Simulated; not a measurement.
# How fast states decay through H4BrN

Wanted: the complex bands of H4BrN across its gap.

Method: PBE DFT, plane waves, PAW files, in the first sound run; inputs show where later runs differ.

**1. Starting point**

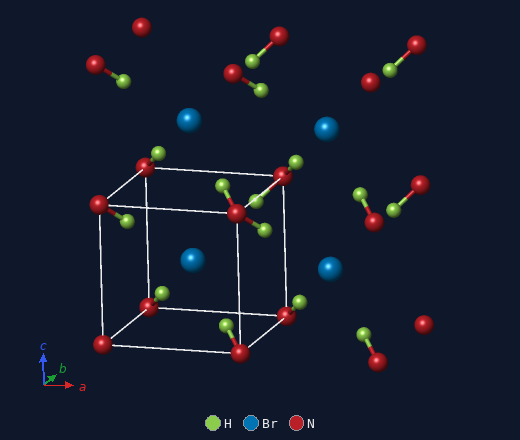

The starting structure, seen slightly off an axis (hydrogen green, bromine blue, nitrogen red). 2×1×2 cells are drawn. Bonds to atoms that aren't drawn are left out. Some periodic images of atoms are drawn too.

**2. The bulk crystal and its band edges**

The energy window and the wavevectors of the next steps follow from the band edges, so these are searched first, off the mesh as well.

Contents of input.yaml:

```yaml
crystal:
  lattice:
    - [4.00009576, 0.0, 0.0]
    - [0.0, 4.00009576, 0.0]
    - [0.0, 0.0, 4.00009576]
  atoms:
    - { symbol: H, position: [0.14920963, 0.14920963, 0.85079037] }
    - { symbol: H, position: [0.14920963, 0.85079037, 0.14920963] }
    - { symbol: H, position: [0.85079037, 0.14920963, 0.14920963] }
    - { symbol: H, position: [0.85079037, 0.85079037, 0.85079037] }
    - { symbol: Br, position: [0.5, 0.5, 0.5] }
    - { symbol: "N", position: [0.0, 0.0, 0.0] }
kpoints:
  mp_grid: { grid: [6, 6, 6] }
  band_path: { path: [VBM, CBM], npoints: 30 }
scf:
  occupations: { method: fixed }
hamiltonian:
  xc: pbe
output:
  eigenvalues: true
```

Command:

```console
$ dft run input.yaml --threads 2 --pin off --max-ram 4096MiB --backend cpu --events-out ev --progress --plain --runs-dir out
```

Numbers of over 12 decimals in the logs are rounded to 6 here.

Log:

```text
Engine: dft, x86_64-unknown-linux-gnu
Pseudopotentials: kind: paw
Pseudopotential: H, paw, valence charge 1, recommended cutoff 420 eV (normal), H.paw
Pseudopotential: Br, paw, valence charge 7, recommended cutoff 420 eV (normal), Br.paw
Pseudopotential: N, paw, valence charge 5, recommended cutoff 420 eV (normal), N.paw
Functional definition: PBE
  parameter kappa = 0.804
  parameter beta = 0.066725
  exchange = pbe_x(kappa = kappa, mu = beta*pi^2/3)
  correlation = pbe_c(beta = beta)
Crystal: 6 atoms, lattice volume = 64.005 Å³
Basis set: ecut = 420 eV, 1237 PW (Γ)
Bands: 14, of which v1, the nominal top of the filled ones, is band 8 counted from 1 (7 counted from 0)
Symmetry: 24 space group operations
Space group: P-43m (ITA 215), of the structure as read, at distance tolerance 4.0e-5 Å
k-points: 20 of 216 (time reversal used)
Non-local potential: H, projectors of the file, l = 0: 2, l = 1: 1
Non-local potential: Br, projectors of the file, l = 0: 2, l = 1: 2, l = 2: 2
Non-local potential: N, projectors of the file, l = 0: 2, l = 1: 2, l = 2: 1
PAW form: soft (Blöchl's): semilocal exchange-correlation on the pseudo side does not see the compensation charge
PAW one-centre angular grid: H, 110 points (default); XC on 64 Gauss nodes
PAW one-centre angular grid: Br, 110 points (default); XC on 64 Gauss nodes
PAW one-centre angular grid: N, 110 points (default); XC on 64 Gauss nodes
Initial density: superposition of atomic densities (neutral atoms: chi_scale 0, normalization atom), corrected by the library's trained network
Initial wavefunctions: pseudopotential atomic-orbital guess
Functional: x = pbe(κ = 0.804, μ = 0.219515), c = pbe(β = 0.066725)
SCF iter   1: F=—  HF=-3233.848426 eV  |F-HF|=—  |Δ(HF+E_count)|=         —  Δρ=7.05e-4  dr2=1.96e-4  ethr=1.77e-3  ⟨swp⟩=5.3  Hψ=1336  notcnv=0  defer=74
preconditioner: auto → none  [insulator: Δε(μ)=4.208 eV  Ē_g=15.509 eV  n_scr=6 (ndim 8)  ℏωp=18.6 eV  f_vac=0.000  ε∞_Penn≈2.4]
SCF iter   2: F=—  HF=-3233.847560 eV  |F-HF|=—  |Δ(HF+E_count)|=   8.66e-4  Δρ=2.95e-4  dr2=2.50e-5  ethr=1.23e-6  ⟨swp⟩=3.2  Hψ=758  notcnv=0  defer=75
SCF iter   3: F=—  HF=-3233.846936 eV  |F-HF|=—  |Δ(HF+E_count)|=   6.24e-4  Δρ=1.07e-4  dr2=5.07e-6  ethr=1.56e-7  ⟨swp⟩=2.0  Hψ=454  notcnv=0  defer=75
SCF iter   4: F=—  HF=-3233.846931 eV  |F-HF|=—  |Δ(HF+E_count)|=   4.82e-6  Δρ=4.80e-5  dr2=1.48e-6  ethr=3.17e-8  ⟨swp⟩=2.0  Hψ=393  notcnv=0  defer=75
iter 5 did not close the SCF: its close was put off for the readings that it lacked (scf_convergence_deferred on its scf_iter line)
SCF iter   5: F=-3233.846931 eV  HF=-3233.846931 eV  |F-HF|=1.71e-8  |Δ(HF+E_count)|=   7.16e-8  Δρ=1.11e-5  dr2=3.73e-8  ethr=9.23e-9  ⟨swp⟩=2.2  Hψ=417  notcnv=0  defer=75
SCF iter   6: F=-3233.846931 eV  HF=-3233.846931 eV  |F-HF|=2.00e-10  |Δ(HF+E_count)|=   1.15e-8  Δρ=1.55e-6  dr2=1.15e-9  ethr=2.33e-10  ⟨swp⟩=7.5  Hψ=1560  notcnv=0
SCF 1 converged in 6 iterations: F = -3233.846931 eV  dr2 = 1.15e-9
  greatest PAW one-centre occupation: 0.914 electrons in one spin orbital (limit 2), on the Br atom at site 4 (counted from 0), in its partial waves of l = 0
NSCF: frozen V_eff on 20 k-points
NSCF: frozen V_eff on 20 k-points
[...]
SCF converged after 6 iterations
Free energy (F): -3233.846931 eV
Harris-Foulkes:  -3233.846931 eV  (|F-HF|=2.00e-10)
Internal energy: -3233.846931 eV  (E = F + TS)
E sigma→0 (E₀):  -3233.846931 eV
Fermi energy:    1.151331 eV
--- Per-component energies (eV) ---
  E_band       = -93.887821
  E_kinetic    = 321.030152
  E_local      = -638.117223  (includes V_loc(G=0)·N_el)
  E_nonlocal   = 123.050941
  E_hartree    = 180.050283
  E_xc         = -359.890718
  E_vxc        = -225.418260  (∫ρ·V_xc dr)
  E_paw        = -2377.068286  (= ΣΔE_a)
  E_vpaw       = -34.528856  (= ΣTr[D̂ρ^β])
  E_aug_tail   = -0.004828  (compensation charges beyond the density's cutoff)
  E_ewald      = -482.897253
  E_smearing   = -0.000000  (= −TS)
  E_closure    = -0.000000  (closes the sum)
  Σ components = -3233.846931   (vs F -3233.846931, Δ=0.00e0)
--- Band table (eV; the first three rows and the last of 20) ---
  k-point 0: bands = [... 4 lower, -6.4272, 1.0764, 1.0764, 1.0764, 5.3663, 8.1309, 8.1309, 10.8589, ... 2 higher]
  k-point 1: bands = [... 4 lower, -6.4076, 0.5108, 1.0452, 1.0452, 6.0237, 8.3837, 8.7554, 10.7473, ... 2 higher]
  k-point 2: bands = [... 4 lower, -6.3667, -0.3483, 0.9804, 0.9804, 7.2852, 9.1363, 9.6417, 10.6276, ... 2 higher]
  k-point 19: bands = [... 4 lower, -6.6468, -0.2831, -0.2831, -0.2831, 9.0446, 9.0446, 9.0446, 11.3320, ... 2 higher]
```

The job ended after 12 s (2 threads of AMD EPYC 7R43, shared host; peak memory 0.33 GiB).

Numbers from this step:

```yaml
free_energy: -3233.8469 eV
fermi_energy: 1.151 eV
gap_on_the_k_mesh: 4.215 eV
gap_on_path: 4.215 eV, by band count; negative where bands overlap
direct_gap_on_path: 4.290 eV
edge_places_on_path: 0, 1.111 1/A along the path
```

The electronic bands at the labelled points (eV, zero at the Fermi level (highest filled level under fixed occupations); v1 is the highest filled band, c1 the lowest empty one):

```tsv
point	v4	v3	v2	v1	c1	c2	c3
VBM	-7.40	-1.04	-1.04	0.00	5.65	6.56	8.03
CBM	-7.58	-0.07	-0.07	-0.07	4.21	6.98	6.98
```

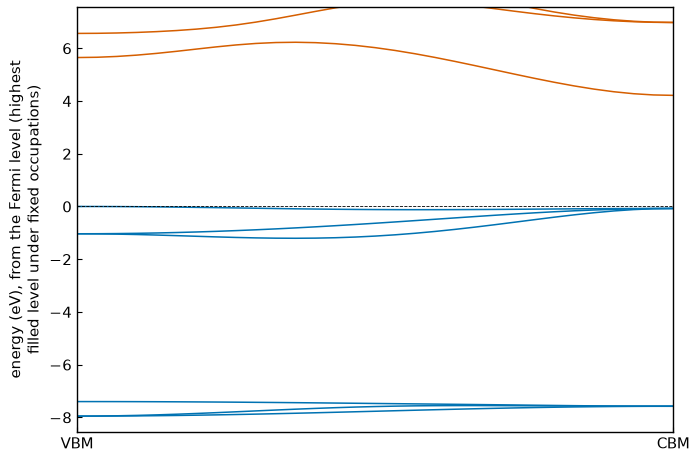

Electronic bands along the path; lines of filled and empty bands in two colours.

The searched edges give 4.21 eV, as on the mesh.

**3. Complex bands**

This step: PBE DFT, plane waves, PAW files; complex bands by layer matching along the plane's normal.

The same crystal is laid in a cell whose first two vectors span the (001) plane (indices of the standard conventional cell, whose axes can be ordered otherwise than in the bulk input). At fixed energy and wavevector in the plane the solver finds all kz, real and complex. A few wavevectors are listed, (0, 0), (0, -0.5) and (-0.5, -0.5) in units of the plane's reciprocal vectors; the slowest state needn't be among them.

Contents of input.yaml:

```yaml
crystal:
  lattice:
    - [4.00009576, 0.0, 0.0]
    - [0.0, 4.00009576, 0.0]
    - [0.0, 0.0, 4.00009576]
  atoms:
    - { symbol: H, position: [0.85079037, 0.85079037, 0.85079037] }
    - { symbol: H, position: [0.85079037, 0.14920963, 0.14920963] }
    - { symbol: H, position: [0.14920963, 0.85079037, 0.14920963] }
    - { symbol: H, position: [0.14920963, 0.14920963, 0.85079037] }
    - { symbol: Br, position: [0.5, 0.5, 0.5] }
    - { symbol: "N", position: [0.0, 0.0, 0.0] }
kpoints:
  mp_grid: { grid: [6, 6, 6] }
scf:
  occupations: { method: fixed }
hamiltonian:
  xc: pbe
output:
  eigenvalues: true
  transmission:
    leads: [[0, 0]]
    kpoints: [[0.0, 0.0], [0.0, -0.5], [-0.5, -0.5]]
    e_range: [-1.0, 5.21]
    de: 0.12
```

Log:

```text
[...]
Crystal: 6 atoms, lattice volume = 64.005 Å³
Basis set: ecut = 420 eV, 1237 PW (Γ)
Bands: 14, of which v1, the nominal top of the filled ones, is band 8 counted from 1 (7 counted from 0)
Symmetry: 24 space group operations
[...]
k-points: 20 of 216 (time reversal used)
[...]
SCF iter   1: F=—  HF=-3233.848408 eV  |F-HF|=—  |Δ(HF+E_count)|=         —  Δρ=7.09e-4  dr2=1.98e-4  ethr=1.77e-3  ⟨swp⟩=5.2  Hψ=1331  notcnv=0  defer=74
[...]
SCF iter   6: F=-3233.846931 eV  HF=-3233.846931 eV  |F-HF|=2.01e-10  |Δ(HF+E_count)|=   1.00e-8  Δρ=1.58e-6  dr2=1.18e-9  ethr=2.42e-10  ⟨swp⟩=7.5  Hψ=1542  notcnv=0
SCF 1 converged in 6 iterations: F = -3233.846931 eV  dr2 = 1.18e-9
[...]
transmission: 6 of 18 steps passed
transmission: 12 of 18 steps passed
transmission: 18 of 18 steps passed
SCF converged after 6 iterations
Free energy (F): -3233.846931 eV
[...]
Internal energy: -3233.846931 eV  (E = F + TS)
E sigma→0 (E₀):  -3233.846931 eV
Fermi energy:    1.151331 eV
[...]
--- Band table (eV; the first three rows and the last of 20) ---
  k-point 0: bands = [... 4 lower, -6.4272, 1.0764, 1.0764, 1.0764, 5.3663, 8.1309, 8.1309, 10.8589, ... 2 higher]
  k-point 1: bands = [... 4 lower, -6.4076, 0.5108, 1.0452, 1.0452, 6.0237, 8.3837, 8.7554, 10.7473, ... 2 higher]
  k-point 2: bands = [... 4 lower, -6.3667, -0.3483, 0.9804, 0.9804, 7.2852, 9.1363, 9.6417, 10.6276, ... 2 higher]
  k-point 19: bands = [... 4 lower, -6.6468, -0.2831, -0.2831, -0.2831, 9.0446, 9.0446, 9.0446, 11.3320, ... 2 higher]
--- Transmission ---
  basis      : 137 plane waves across, 6 finite elements along
  points     : 3, as listed
  energies   : 52 from -1.000000 to 5.120000 eV about the Fermi level, 0.120000 eV apart; the leads are filled to 2.107470 eV, and channels, transmission and decay are at 2.120000 eV
  crystal 0  : H4N1Br1, at the sites [0, 0], period 4.0001 Å: whole cells are its period
    offset         : up to 0.0000 Å between an atom of the period and one for which it stands
    channels       : 0.000000e0 a spin
    conductance    : none, the energies end too early or step too widely for 300 K: set another output.transmission.e_range or a lower de, or, where they end at an eighth of basis.ecutwfc, a higher one
    slowest decay  : 0.2957 /Å at (0.0000, 0.0000)
```

Run time: 60 s. Hardware: 2 threads; peak memory 0.42 GiB.

Numbers from this step:

* level to which the leads are filled: 2.107 eV from the Fermi level
* decay constant at the filling level, zone centre: 0.2957 Å⁻¹
* decay constant at the filling level, slowest listed point: 0.2957 Å⁻¹

K parallel (0, 0); values up to 1.5 1/Å, a degenerate pair printed once or twice; energies at which all values exceed this have no row. Im kz of the slowest decaying states against energy, zero at the highest filled level on the SCF mesh:

```tsv
energy (eV)	decay 1 (Å⁻¹)	decay 2 (Å⁻¹)	decay 3 (Å⁻¹)	decay 4 (Å⁻¹)
-1.000	0.760	0.833	1.38	1.46
-0.520	0.582	0.818	1.31	1.42
-0.040	0.0579	0.259	0.800	1.22
0.440	0.202	0.779	0.841	1.06
1.040	0.266	0.750	1.01	1.01
1.520	0.289	0.723	1.02	1.21
2.000	0.296	0.693	1.02	1.16
2.480	0.290	0.659	1.02	1.10
2.960	0.269	0.622	1.01	1.04
3.440	0.229	0.581	0.975	0.993
4.040	0.119	0.525	0.889	0.969
4.520	0.478	0.814	0.945	1.35
5.000	0.427	0.730	0.918	1.29
```

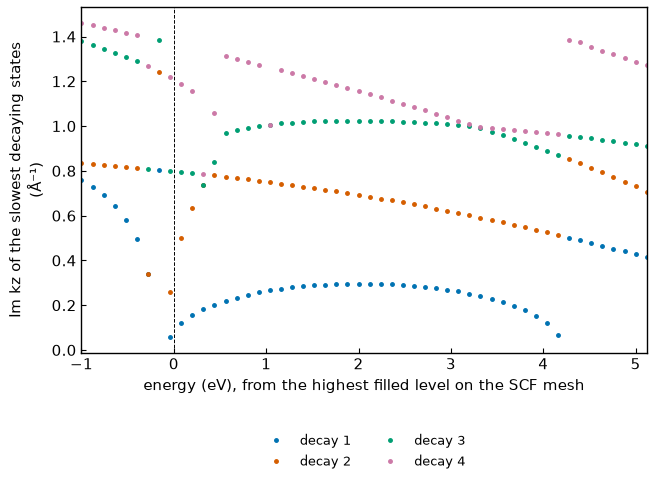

Im kz of the slowest decaying states, plotted against energy.

K parallel (0, -0.5); values up to 1.5 1/Å, a degenerate pair printed once or twice; energies at which all values exceed this have no row. Table of Im kz of the slowest decaying states by energy, zero at the highest filled level on the SCF mesh:

```tsv
energy (eV)	decay 1 (Å⁻¹)	decay 2 (Å⁻¹)	decay 3 (Å⁻¹)	decay 4 (Å⁻¹)
-1.000	0.0984	0.753	1.02	1.08
-0.520	0.328	0.530	1.02	1.06
-0.040	0.187	0.386	1.01	1.03
0.440	0.330	0.494	0.993	1.01
1.040	0.407	0.579	0.969	0.973
1.520	0.439	0.554	0.661	0.946
2.000	0.458	0.543	0.693	0.918
2.480	0.468	0.527	0.705	0.886
2.960	0.470	0.504	0.705	0.850
3.440	0.466	0.472	0.697	0.808
4.040	0.418	0.454	0.676	0.748
4.520	0.360	0.439	0.651	0.690
5.000	0.280	0.418	0.620	0.621
```

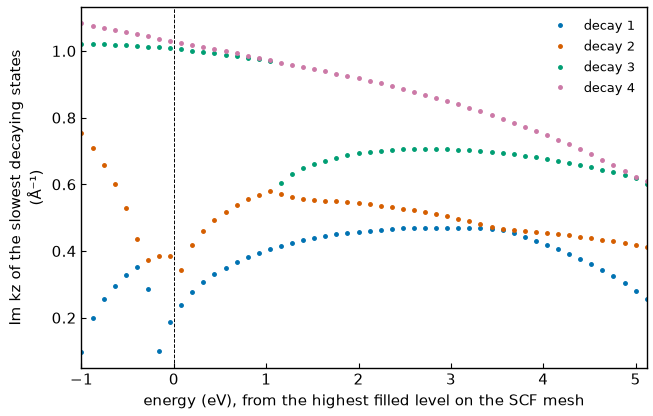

Im kz of the slowest decaying states, plotted against energy.

K parallel (-0.5, -0.5); values up to 1.5 1/Å, a degenerate pair printed once or twice; energies at which all values exceed this have no row. Im kz of the slowest decaying states against energy, zero at the highest filled level on the SCF mesh:

```tsv
energy (eV)	decay 1 (Å⁻¹)	decay 2 (Å⁻¹)	decay 3 (Å⁻¹)	decay 4 (Å⁻¹)
-1.000	0.149	0.776	-	-
-0.520	0.494	0.494	0.763	1.48
-0.040	0.631	0.747	1.42	1.42
0.440	0.222	0.725	0.728	1.36
1.040	0.309	0.700	0.822	1.27
1.520	0.346	0.674	0.905	1.17
2.000	0.368	0.643	1.03	-
2.480	0.379	0.608	1.01	-
2.960	0.383	0.567	0.988	-
3.440	0.381	0.519	0.964	-
4.040	0.374	0.441	0.927	0.927
4.520	0.362	0.893	-	-
5.000	0.301	0.855	-	-
```

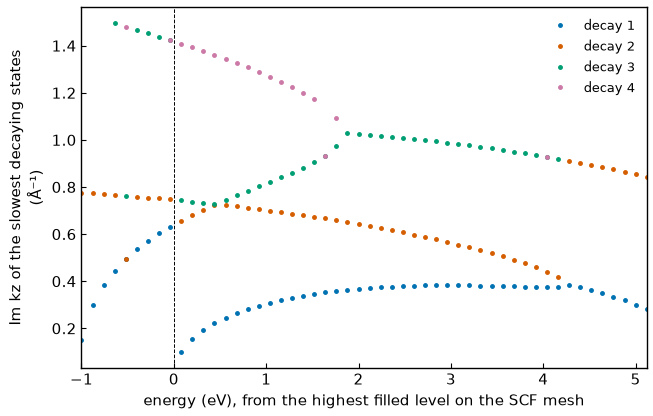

Im kz of the slowest decaying states against energy.

At the listed wavevectors the last open channel is at -0.04 eV and the next at +4.28 eV on the grid. At +2.12 eV, the grid energy nearest the filling level (the middle of the gap on the SCF mesh), the slowest state at the listed wavevectors decays with κ = 0.296 Å⁻¹, its amplitude falling by e over 3.4 Å. Through 1 nm of this crystal that state's transmission falls by exp(−2 × 0.296 Å⁻¹ × 10 Å) = 0.0027.

**4. Decay over the two-dimensional zone**

The listed points could miss the slowest state, so one energy near mid-gap is solved on a mesh of 10×10.

input.yaml: that of step 3 with these lines changed.

```diff
@@ -20,6 +20,2 @@
   eigenvalues: true
-  transmission:
-    leads: [[0, 0]]
-    kpoints: [[0.0, 0.0], [0.0, -0.5], [-0.5, -0.5]]
-    e_range: [-1.0, 5.21]
-    de: 0.12
+  transmission: { leads: [[0, 0]], kmesh: [10, 10], e_range: [2.11, 2.12], de: 0.05 }
```

Log:

```text
[...]
Crystal: 6 atoms, lattice volume = 64.005 Å³
Basis set: ecut = 420 eV, 1237 PW (Γ)
Bands: 14, of which v1, the nominal top of the filled ones, is band 8 counted from 1 (7 counted from 0)
Symmetry: 24 space group operations
[...]
k-points: 20 of 216 (time reversal used)
[...]
SCF iter   1: F=—  HF=-3233.848408 eV  |F-HF|=—  |Δ(HF+E_count)|=         —  Δρ=7.09e-4  dr2=1.98e-4  ethr=1.77e-3  ⟨swp⟩=5.2  Hψ=1331  notcnv=0  defer=74
[...]
SCF iter   6: F=-3233.846931 eV  HF=-3233.846931 eV  |F-HF|=2.01e-10  |Δ(HF+E_count)|=   1.00e-8  Δρ=1.58e-6  dr2=1.18e-9  ethr=2.42e-10  ⟨swp⟩=7.5  Hψ=1542  notcnv=0
SCF 1 converged in 6 iterations: F = -3233.846931 eV  dr2 = 1.18e-9
[...]
transmission: 36 of 186 steps passed
transmission: 54 of 186 steps passed
[...]
transmission: 186 of 186 steps passed
SCF converged after 6 iterations
Free energy (F): -3233.846931 eV
[...]
Internal energy: -3233.846931 eV  (E = F + TS)
E sigma→0 (E₀):  -3233.846931 eV
Fermi energy:    1.151331 eV
[...]
--- Band table (eV; the first three rows and the last of 20) ---
  k-point 0: bands = [... 4 lower, -6.4272, 1.0764, 1.0764, 1.0764, 5.3663, 8.1309, 8.1309, 10.8589, ... 2 higher]
  k-point 1: bands = [... 4 lower, -6.4076, 0.5108, 1.0452, 1.0452, 6.0237, 8.3837, 8.7554, 10.7473, ... 2 higher]
  k-point 2: bands = [... 4 lower, -6.3667, -0.3483, 0.9804, 0.9804, 7.2852, 9.1363, 9.6417, 10.6276, ... 2 higher]
  k-point 19: bands = [... 4 lower, -6.6468, -0.2831, -0.2831, -0.2831, 9.0446, 9.0446, 9.0446, 11.3320, ... 2 higher]
--- Transmission ---
  basis      : 137 plane waves across, 6 finite elements along
  points     : 31, standing for a mesh of 10 x 10
  energies   : 1 from 2.110000 to 2.110000 eV about the Fermi level; the leads are filled to 2.107470 eV, and channels, transmission and decay are at 2.110000 eV
  crystal 0  : H4N1Br1, at the sites [0, 0], period 4.0001 Å: whole cells are its period
[...]
channels       : 0.000000e0 a spin
    conductance    : none, crystal 0 has no channel at the energies, or these end too early or step too widely for 300 K: set another output.transmission.e_range or a lower de, or, where they end at an eighth of basis.ecutwfc, a higher one
    slowest decay  : 0.2958 /Å at (0.0000, 0.0000)
```

Run time: 28 s. Hardware: 2 threads; peak memory 0.4 GiB.

This step gave:

```yaml
least_decay_constant_on_the_mesh: 0.2958 Å⁻¹
```

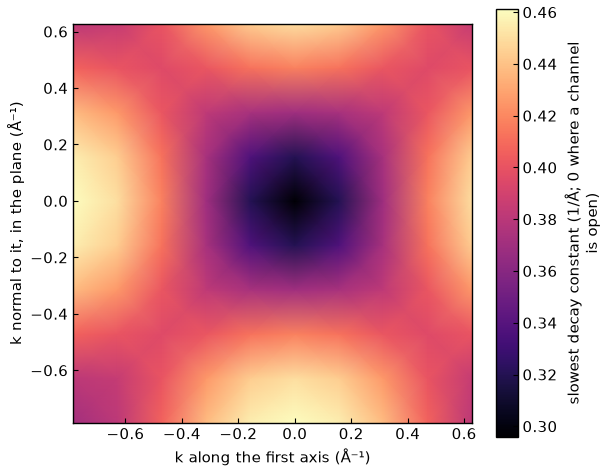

Slowest decay constant (1/Å; 0 where a channel is open) over k1 and k2. At 2.1100 eV from the Fermi level.

The least value on the mesh is 0.296 Å⁻¹ at +2.11 eV. At that energy the listed points give about 0.296 Å⁻¹ by interpolation, so the mesh holds no clearly slower state.

[end of part 1 of 2]

[Logs are printed without paths, hosts, clocks, repeated set-up lines and the standing remarks that a program may print on its own settings, such as how far it seeks lower states.]

[Hosts, paths, dates, database ids (printed as entryN), source tags and the programs' standing remarks are cut or masked in the printed files.]
